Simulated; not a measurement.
# SiO2 (P3_121): the host for defect calculations

Aim: the runs on the perfect crystal SiO2 (P3_121) that a defect calculation needs first.

Calculated with an electronic-structure code; plane-wave PAW DFT, PBEsol; single point of the host's primitive cell on a dense mesh; PAW set soft_1, in the first sound run; inputs show where later runs differ.

## 1. The structure

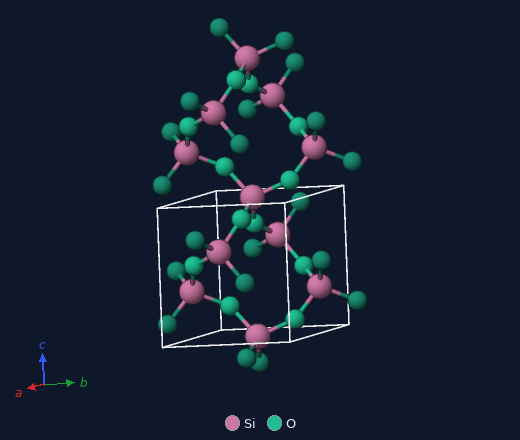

Start, viewed slightly off an axis; silicon pink, oxygen teal. 1×1×2 cells are drawn. Some periodic images of atoms are drawn too.

## 2. Primitive cell on a dense mesh

A dense mesh gives the host's converged energy, against which the supercell's sampling is tested.

The input, dense/input.yaml:

```yaml
crystal:
  lattice:
    - [4.9484030435, 0.0, 0.0]
    - [-2.4742015218, 4.2854427439, 0.0]
    - [0.0, 0.0, 5.4413215853]
  atoms:
    - { symbol: Si, position: [0.5297160413, 0.5297160413, 0.0] }
    - { symbol: Si, position: [0.0, 0.4702839587, 0.6666666667] }
    - { symbol: Si, position: [0.4702839587, 0.0, 0.3333333333] }
    - { symbol: O, position: [0.2670835044, 0.4124860165, 0.7853875556] }
    - { symbol: O, position: [0.5875139835, 0.8545974879, 0.118720889] }
    - { symbol: O, position: [0.1454025121, 0.7329164956, 0.4520542223] }
    - { symbol: O, position: [0.4124860165, 0.2670835044, 0.2146124444] }
    - { symbol: O, position: [0.7329164956, 0.1454025121, 0.5479457777] }
    - { symbol: O, position: [0.8545974879, 0.5875139835, 0.881279111] }
basis:
  ecutwfc: 420
  xc_grid: 2
hamiltonian:
  xc: pbesol
  pseudopotentials: { kind: paw, paw: { folder: soft_1 }, xc_functional: pbe }
kpoints:
  mp_grid: { grid: [7, 7, 5] }
scf:
  occupations: { method: fermi_dirac, width: 0.01 }
  max_iter: 80
```

Started as:

```sh
> dft run input.yaml --threads 4 --pin off --max-ram 15073MiB --backend cpu --events-out ev --progress --plain --runs-dir out
```

Numbers of over 12 decimals in the logs are rounded to 6 here.

Output:

```text
Engine: dft, aarch64-unknown-linux-gnu
Pseudopotentials: kind: paw
Pseudopotential: Si, paw, valence charge 4, recommended cutoff 420 eV (normal), soft_1/Si.paw
Pseudopotential: O, paw, valence charge 6, recommended cutoff 420 eV (normal), soft_1/O.paw
Functional definition: PBEsol
  exchange = pbesol_x
  correlation = pbesol_c
Crystal: 9 atoms, lattice volume = 115.389 Å³
Basis set: ecut = 420 eV, 2221 PW (Γ), exchange–correlation on 72×72×80 points (8 copies of the dense FFT grid, shifted against one another)
Bands: 33, of which v1, the nominal top of the filled ones, is band 24 counted from 1 (23 counted from 0)
Symmetry: 6 space group operations
Space group: P3121 (ITA 152), of the structure as read, at distance tolerance 4.9e-5 Å
k-points: 32 of 245 (time reversal used)
Non-local potential: Si, projectors of the file, l = 0: 2, l = 1: 2, l = 2: 1
Non-local potential: O, projectors of the file, l = 0: 2, l = 1: 2, l = 2: 1
PAW form: soft (Blöchl's): semilocal exchange-correlation on the pseudo side does not see the compensation charge
PAW frozen core: Si, regenerated for the run's functional, and the local potential with it (the file was generated under x = pbe(κ = 0.804, μ = 0.219515), c = pbe(β = 0.066725))
PAW frozen core: O, regenerated for the run's functional, and the local potential with it (the file was generated under x = pbe(κ = 0.804, μ = 0.219515), c = pbe(β = 0.066725))
PAW one-centre angular grid: Si, 110 points (default); XC on 64 Gauss nodes
PAW one-centre angular grid: O, 110 points (default); XC on 64 Gauss nodes
Initial density: superposition of atomic densities (chi_scale 0.1, normalization cell, long waves kept (reshape's long-wave potential 0.01 eV rms))
Initial wavefunctions: pseudopotential atomic-orbital guess
Functional: x = pbesol(κ = 0.804, μ = 0.123457), c = pbesol(β = 0.046)
SCF iter   1: F=—  HF=-5244.196284 eV  |F-HF|=—  |Δ(HF+E_count)|=         —  Δρ=1.22e-1  dr2=1.55e1  ethr=3.10e-3  ⟨swp⟩=7.0  Hψ=5513  notcnv=0
preconditioner: auto → Resta (q_TF=auto, 2.357 Å⁻¹)  ε∞=2.8  [insulator: Δε(μ)=6.997 eV  Ē_g=17.824 eV  σ=0.010 eV  W_gap=1.00  n_scr=22 (ndim 8)  ℏωp=23.9 eV  f_vac=0.005  D(μ)=0.00/eV (n_scr^D=0)  ε∞_Penn≈2.8]
SCF iter   2: F=—  HF=-5239.969231 eV  |F-HF|=—  |Δ(HF+E_count)|=    4.23e0  Δρ=4.27e-2  dr2=8.71e-1  ethr=3.10e-3  ⟨swp⟩=3.2  Hψ=2514  notcnv=0  defer=77
SCF iter   3: F=—  HF=-5239.875741 eV  |F-HF|=—  |Δ(HF+E_count)|=   9.35e-2  Δρ=2.06e-2  dr2=2.72e-1  ethr=1.82e-3  ⟨swp⟩=2.0  Hψ=1188  notcnv=0  defer=77
SCF iter   4: F=—  HF=-5239.871996 eV  |F-HF|=—  |Δ(HF+E_count)|=   3.75e-3  Δρ=1.54e-3  dr2=2.52e-3  ethr=5.66e-4  ⟨swp⟩=3.0  Hψ=1933  notcnv=0  defer=77
SCF iter   5: F=—  HF=-5239.876697 eV  |F-HF|=—  |Δ(HF+E_count)|=   4.70e-3  Δρ=3.56e-4  dr2=1.91e-4  ethr=5.24e-6  ⟨swp⟩=3.3  Hψ=2062  notcnv=0  defer=45
automatic band count: iteration 5 solves 32 bands in place of 33: the levels show a gap, and the empty bands left out lie too high to hold charge; the band table lists the bands solved (type scf.n_extra_bands for more)
SCF iter   6: F=—  HF=-5239.876977 eV  |F-HF|=—  |Δ(HF+E_count)|=   2.80e-4  Δρ=8.96e-5  dr2=1.41e-5  ethr=3.97e-7  ⟨swp⟩=2.2  Hψ=1818  notcnv=0  defer=45
SCF iter   7: F=—  HF=-5239.876985 eV  |F-HF|=—  |Δ(HF+E_count)|=   8.71e-6  Δρ=1.55e-5  dr2=2.93e-7  ethr=2.95e-8  ⟨swp⟩=2.0  Hψ=1934  notcnv=0  defer=45
SCF iter   8: F=-5239.876986 eV  HF=-5239.876986 eV  |F-HF|=1.34e-8  |Δ(HF+E_count)|=   7.15e-7  Δρ=3.05e-6  dr2=1.18e-8  ethr=2.40e-10  ⟨swp⟩=3.0  Hψ=2479  notcnv=0
SCF 1 converged in 8 iterations: F = -5239.876986 eV  dr2 = 1.18e-8
  greatest PAW one-centre occupation: 0.859 electrons in one spin orbital (limit 2), on the O atom at site 8 (counted from 0), in its partial waves of l = 0
SCF converged after 8 iterations
Free energy (F): -5239.876986 eV
Harris-Foulkes:  -5239.876986 eV  (|F-HF|=1.34e-8)
Internal energy: -5239.876986 eV  (E = F + TS)
E sigma→0 (E₀):  -5239.876986 eV
Fermi energy:    5.114849 eV
--- Per-component energies (eV) ---
  E_band       = -216.789094
  E_kinetic    = 1161.509187
  E_local      = -2937.296662  (includes V_loc(G=0)·N_el)
  E_nonlocal   = 382.533213
  E_hartree    = 1070.682697
  E_xc         = -594.901898
  E_vxc        = -691.576539  (∫ρ·V_xc dr)
  E_paw        = -2441.938967  (= ΣΔE_a)
  E_vpaw       = -273.328002  (= ΣTr[D̂ρ^β])
  E_aug_tail   = 0.005017  (compensation charges beyond the density's cutoff)
  E_ewald      = -1880.775983
  E_core_change = 0.306410  (= ΣΔE_core)
  E_smearing   = -0.000000  (= −TS)
  E_closure    = -0.000000  (closes the sum)
  Σ components = -5239.876986   (vs F -5239.876986, Δ=0.00e0)
```

The job ended after 2.9 s (4 threads of Arm Neoverse V2, shared host; peak memory 0.38 GiB).

Reading the cycles: dr2 is the Hartree energy of the density residual (eV), the measure of convergence; HF is the Harris–Foulkes estimate of the energy, which meets the free energy F at convergence.

## 3. Self-consistent run

This step: plane-wave PAW DFT, PBEsol; single point of the defect-free supercell, a test of its k-points; PAW set soft_1.

System of this step: SiO2 (P3_121). The structure is trigonal, space group P3_121 (No. 152). The conventional cell has a = 4.948 Å, b = 4.948 Å, c = 5.441 Å, α = 90.00°, β = 90.00°, γ = 120.00°. Nearest to Si lie 4 O at 1.62 Å. O has 2 Si at 1.62 Å nearest. Nearest to O lie 2 Si at 1.62 Å. Farther neighbours and most contacts between anions are not listed.

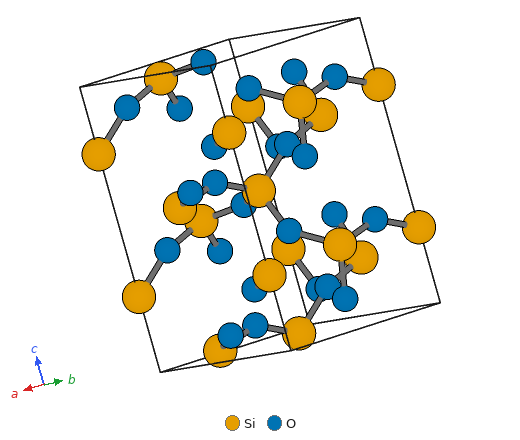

The cell of this step (silicon orange, oxygen blue). Some periodic images of atoms are drawn too.

The input, pristine.sampling/input.yaml:

```yaml
crystal:
  lattice:
    - [-2.4742015218, 4.2854427439, 5.4413215853]
    - [4.9484030435, 0.0, 5.4413215853]
    - [4.9484030435, 8.5708854877, 0.0]
  atoms:
    - { symbol: Si, position: [0.0, 0.0, 0.2648580207] }
    - { symbol: Si, position: [0.5, 0.5, 0.0148580206] }
    - { symbol: Si, position: [0.0684753127, 0.598191354, 0.200904323] }
    - { symbol: Si, position: [0.5684753127, 0.098191354, 0.450904323] }
    - { symbol: Si, position: [0.4315246873, 0.901808646, 0.2842376564] }
    - { symbol: Si, position: [0.9315246873, 0.401808646, 0.0342376564] }
    - { symbol: O, position: [0.4653950339, 0.3199925218, 0.4735454913] }
    - { symbol: O, position: [0.9653950339, 0.8199925218, 0.2235454913] }
    - { symbol: O, position: [0.1929021967, 0.9258186923, 0.3308476456] }
    - { symbol: O, position: [0.6929021967, 0.4258186923, 0.0808476456] }
    - { symbol: O, position: [0.0197841029, 0.4322701194, 0.3565661963] }
    - { symbol: O, position: [0.5197841029, 0.9322701194, 0.1065661964] }
    - { symbol: O, position: [0.0346049661, 0.1800074782, 0.1162392691] }
    - { symbol: O, position: [0.5346049661, 0.6800074782, 0.3662392691] }
    - { symbol: O, position: [0.4802158971, 0.0677298806, 0.3325933075] }
    - { symbol: O, position: [0.9802158971, 0.5677298806, 0.0825933075] }
    - { symbol: O, position: [0.3070978033, 0.5741813077, 0.1402080901] }
    - { symbol: O, position: [0.8070978033, 0.0741813077, 0.3902080901] }
    - { symbol: Si, position: [0.0, 0.0, 0.7648580206] }
    - { symbol: Si, position: [0.5, 0.5, 0.5148580206] }
    - { symbol: Si, position: [0.0684753127, 0.598191354, 0.700904323] }
    - { symbol: Si, position: [0.5684753127, 0.098191354, 0.950904323] }
    - { symbol: Si, position: [0.4315246873, 0.901808646, 0.7842376564] }
    - { symbol: Si, position: [0.9315246873, 0.401808646, 0.5342376564] }
    - { symbol: O, position: [0.4653950339, 0.3199925218, 0.9735454913] }
    - { symbol: O, position: [0.9653950339, 0.8199925218, 0.7235454913] }
    - { symbol: O, position: [0.1929021967, 0.9258186923, 0.8308476456] }
    - { symbol: O, position: [0.6929021967, 0.4258186923, 0.5808476456] }
    - { symbol: O, position: [0.0197841029, 0.4322701194, 0.8565661964] }
    - { symbol: O, position: [0.5197841029, 0.9322701194, 0.6065661964] }
    - { symbol: O, position: [0.0346049661, 0.1800074782, 0.6162392691] }
    - { symbol: O, position: [0.5346049661, 0.6800074782, 0.8662392691] }
    - { symbol: O, position: [0.4802158971, 0.0677298806, 0.8325933075] }
    - { symbol: O, position: [0.9802158971, 0.5677298806, 0.5825933075] }
    - { symbol: O, position: [0.3070978033, 0.5741813077, 0.6402080901] }
    - { symbol: O, position: [0.8070978033, 0.0741813077, 0.8902080901] }
basis:
  ecutwfc: 420
  xc_grid: 2
hamiltonian:
  xc: pbesol
  pseudopotentials: { kind: paw, paw: { folder: soft_1 }, xc_functional: pbe }
kpoints:
  mp_grid: { grid: [1, 1, 1], shift: [0.25, 0.25, 0.25] }
scf:
  occupations: { method: fermi_dirac, width: 0.01 }
  max_iter: 80
```

Output:

```text
[...]
Crystal: 36 atoms, lattice volume = 461.557 Å³
Basis set: ecut = 420 eV, 8991 PW (Γ), exchange–correlation on 100×100×144 points (8 copies of the dense FFT grid, shifted against one another)
Bands: 132, of which v1, the nominal top of the filled ones, is band 96 counted from 1 (95 counted from 0)
Symmetry: 4 space group operations
[...]
k-points: 1
[...]
SCF iter   1: F=—  HF=-20976.778464 eV  |F-HF|=—  |Δ(HF+E_count)|=         —  Δρ=1.22e-1  dr2=6.20e1  ethr=3.10e-3  ⟨swp⟩=6.0  Hψ=591  notcnv=0  defer=10
[...]
SCF iter   9: F=-20959.496316 eV  HF=-20959.496316 eV  |F-HF|=5.50e-8  |Δ(HF+E_count)|=   3.17e-6  Δρ=5.45e-6  dr2=1.04e-7  ethr=2.40e-10  ⟨swp⟩=3.0  Hψ=283  notcnv=0
SCF 1 converged in 9 iterations: F = -20959.496316 eV  dr2 = 1.04e-7
[...]
SCF converged after 9 iterations
Free energy (F): -20959.496316 eV
[...]
Internal energy: -20959.496316 eV  (E = F + TS)
E sigma→0 (E₀):  -20959.496316 eV
Fermi energy:    5.357986 eV
[...]
```

Wall time 1.9 s (4 threads); peak memory 0.61 GiB.

Numbers from this step:

```
energy over dense mesh : 3.23e-4 eV/atom
```

## 4. Defect free supercell relaxed from its symmetric sites

This cell, the one that will hold the defects, is built from the relaxed host. Its coarser k-points can move the atoms a little, so it is relaxed from the symmetric sites, as the reference for the test of stability.

This step: plane-wave PAW DFT, PBEsol; relaxation of the defect-free supercell from its symmetric sites; PAW set soft_1.

pristine.symmetric/input.yaml, as its differences from pristine.sampling/input.yaml of step 3:

```diff
@@ -53 +53,12 @@
   max_iter: 80
+output:
+  forces: true
+relax:
+  f_tol: 0.01
+  max_steps: 60
+  escape_saddle: false
+checkpoint:
+  write: "../pristine.symmetric.run"
+  compress: false
+  write_wavefunctions: false
+  write_every: 100000
```

Output:

```text
[... repeated set-up lines and file paths are left out, and long positions are rounded to six places ...]
[...]
Crystal: 36 atoms, lattice volume = 461.557 Å³
Basis set: ecut = 420 eV, 8991 PW (Γ), exchange–correlation on 100×100×144 points (8 copies of the dense FFT grid, shifted against one another)
Bands: 132, of which v1, the nominal top of the filled ones, is band 96 counted from 1 (95 counted from 0)
Symmetry: 4 space group operations
[...]
k-points: 1
[...]
SCF iter   1: F=—  HF=-20976.778464 eV  |F-HF|=—  |Δ(HF+E_count)|=         —  Δρ=1.22e-1  dr2=6.20e1  ethr=3.10e-3  ⟨swp⟩=6.0  Hψ=591  notcnv=0  defer=10
[...]
SCF iter   8: F=-20959.496315 eV  HF=-20959.496313 eV  |F-HF|=2.24e-6  |Δ(HF+E_count)|=   2.23e-5  Δρ=2.03e-5  dr2=1.82e-6  ethr=1.30e-9  ⟨swp⟩=3.0  Hψ=498  notcnv=0
SCF 1 converged in 8 iterations: F = -20959.496315 eV  dr2 = 1.82e-6
[...]
relax step   1: F+E_penalty+E_count = -20959.49631477 eV  Δ(F+E_penalty+E_count) = +0.000e0 eV  max|allowed force component| = 7.198e-3 eV/Å  Δτ_max = 0.0000 Å  (8 SCF iters, dr2 threshold 2.50e-6 eV, accepted)
[...]
iter 1 solved again at ethr=9.41e-10 eV; its pass at ethr=3.10e-3 eV (dr2=1.81e-6 eV) is discarded
[...]
SCF iter   4: F=-20959.496316 eV  HF=-20959.496316 eV  |F-HF|=7.21e-9  |Δ(HF+E_count)|=   5.32e-7  Δρ=1.10e-6  dr2=4.17e-9  ethr=5.21e-11  ⟨swp⟩=5.0  Hψ=434  notcnv=0
SCF 2 converged in 4 iterations: F = -20959.496316 eV  dr2 = 4.17e-9
relax step   2: F+E_penalty+E_count = -20959.49631571 eV  Δ(F+E_penalty+E_count) = -9.372e-7 eV  max|allowed force component| = 7.154e-3 eV/Å  Δτ_max = 0.0000 Å  (4 SCF iters, accepted)
SCF converged after 4 iterations
Free energy (F): -20959.496316 eV
[...]
Internal energy: -20959.496316 eV  (E = F + TS)
E sigma→0 (E₀):  -20959.496316 eV
Fermi energy:    5.358001 eV
[...]
--- Forces (eV/Å), atoms counted from 1 ---
  atom   1  Si     0.00012677     0.00027953    -0.00067227
  atom   2  Si     0.00012677     0.00027953    -0.00067227
  atom   3  Si     0.00049581     0.00178014    -0.00253382
  atom   4  Si     0.00049581     0.00178014    -0.00253382
  atom   5  Si    -0.00057741     0.00117195     0.00320962
  atom   6  Si    -0.00057741     0.00117195     0.00320962
  atom   7  O     -0.00093627    -0.00102824     0.00417310
  atom   8  O     -0.00093627    -0.00102824     0.00417310
  atom   9  O     -0.00221719    -0.00182185    -0.00284036
  atom  10  O     -0.00221719    -0.00182185    -0.00284036
  atom  11  O      0.00417027    -0.00095499     0.00715432
  atom  12  O      0.00417027    -0.00095499     0.00715432
  atom  13  O      0.00475546     0.00084024    -0.00304097
  atom  14  O      0.00475546     0.00084024    -0.00304097
  atom  15  O     -0.00260098    -0.00042651    -0.00578940
  atom  16  O     -0.00260098    -0.00042651    -0.00578940
  atom  17  O     -0.00321555     0.00016091     0.00034024
  atom  18  O     -0.00321555     0.00016091     0.00034024
  atom  19  Si     0.00012677     0.00027953    -0.00067227
  atom  20  Si     0.00012677     0.00027953    -0.00067227
  atom  21  Si     0.00049581     0.00178014    -0.00253382
  atom  22  Si     0.00049581     0.00178014    -0.00253382
  atom  23  Si    -0.00057741     0.00117195     0.00320962
  atom  24  Si    -0.00057741     0.00117195     0.00320962
  atom  25  O     -0.00093627    -0.00102824     0.00417310
  atom  26  O     -0.00093627    -0.00102824     0.00417310
  atom  27  O     -0.00221719    -0.00182185    -0.00284036
  atom  28  O     -0.00221719    -0.00182185    -0.00284036
  atom  29  O      0.00417027    -0.00095499     0.00715432
  atom  30  O      0.00417027    -0.00095499     0.00715432
  atom  31  O      0.00475546     0.00084024    -0.00304097
  atom  32  O      0.00475546     0.00084024    -0.00304097
  atom  33  O     -0.00260098    -0.00042651    -0.00578940
  atom  34  O     -0.00260098    -0.00042651    -0.00578940
  atom  35  O     -0.00321555     0.00016091     0.00034024
  atom  36  O     -0.00321555     0.00016091     0.00034024
  max |Σ_I F_I| component: 4.80e-6 eV/Å
--- Relaxed structure (2 steps of the walk, 2 accepted, 0 SCFs on fresh bases) ---
  F+E_penalty+E_count = -20959.49631571 eV   max|allowed force component| = 7.154e-3 eV/Å
  atoms:
    - { symbol: Si, position: [-2.7755575615628914e-17, 2.7755575615628914e-17, 0.264858] }
    - { symbol: Si, position: [0.5, 0.5, 0.014858] }
    - { symbol: Si, position: [0.068475, 0.598191354, 0.200904323] }
    - { symbol: Si, position: [0.5684753127, 0.098191, 0.450904323] }
    - { symbol: Si, position: [0.4315246873, 0.901809, 0.2842376564] }
    - { symbol: Si, position: [0.9315246873, 0.401809, 0.034238] }
    - { symbol: O, position: [0.465395, 0.319993, 0.473545] }
    - { symbol: O, position: [0.9653950339, 0.819993, 0.223545] }
    - { symbol: O, position: [0.192902, 0.9258186923, 0.3308476456] }
    - { symbol: O, position: [0.692902, 0.4258186923, 0.080848] }
    - { symbol: O, position: [0.019784, 0.432270, 0.356566] }
    - { symbol: O, position: [0.5197841029, 0.932270, 0.106566] }
    - { symbol: O, position: [0.034605, 0.180007, 0.116239] }
    - { symbol: O, position: [0.534605, 0.680007, 0.366239] }
    - { symbol: O, position: [0.4802158971, 0.067730, 0.332593] }
    - { symbol: O, position: [0.980216, 0.5677298806, 0.082593] }
    - { symbol: O, position: [0.307098, 0.5741813077, 0.1402080901] }
    - { symbol: O, position: [0.8070978033, 0.074181, 0.3902080901] }
[...]
- { symbol: Si, position: [0.5, 0.5, 0.514858] }
    - { symbol: Si, position: [0.068475, 0.598191, 0.700904323] }
    - { symbol: Si, position: [0.5684753127, 0.098191, 0.950904323] }
    - { symbol: Si, position: [0.431525, 0.901809, 0.784238] }
    - { symbol: Si, position: [0.9315246873, 0.401809, 0.5342376564] }
    - { symbol: O, position: [0.4653950339, 0.319993, 0.9735454913] }
    - { symbol: O, position: [0.9653950339, 0.819993, 0.723545] }
    - { symbol: O, position: [0.192902, 0.925819, 0.8308476456] }
    - { symbol: O, position: [0.6929021967, 0.425819, 0.5808476456] }
    - { symbol: O, position: [0.019784, 0.432270, 0.856566] }
    - { symbol: O, position: [0.519784, 0.9322701194, 0.606566] }
    - { symbol: O, position: [0.034605, 0.180007, 0.616239] }
    - { symbol: O, position: [0.534605, 0.680007, 0.866239] }
    - { symbol: O, position: [0.480216, 0.067730, 0.832593] }
    - { symbol: O, position: [0.980216, 0.5677298806, 0.5825933075] }
    - { symbol: O, position: [0.307098, 0.5741813077, 0.6402080901] }
    - { symbol: O, position: [0.8070978033, 0.074181, 0.890208] }
```

Elapsed: 3.2 s, on 4 threads; peak memory 0.63 GiB; 12 s of CPU time.

No atom moved by 0.005 Å in the relaxation.

(Part 1 of 2 ends here.)

[Logs are printed without paths, hosts, clocks, repeated set-up lines and the standing remarks that a program may print on its own settings, such as how far it seeks lower states.]

[Hosts, paths, dates, database ids (printed as entryN), source tags and the programs' standing remarks are cut or masked in the printed files.]

[Runs of the host that timed out are not shown.]

[For some hosts the program warned that the k-mesh of the response run may be too coarse for force constants and the static dielectric constant; such warnings are not always shown.]
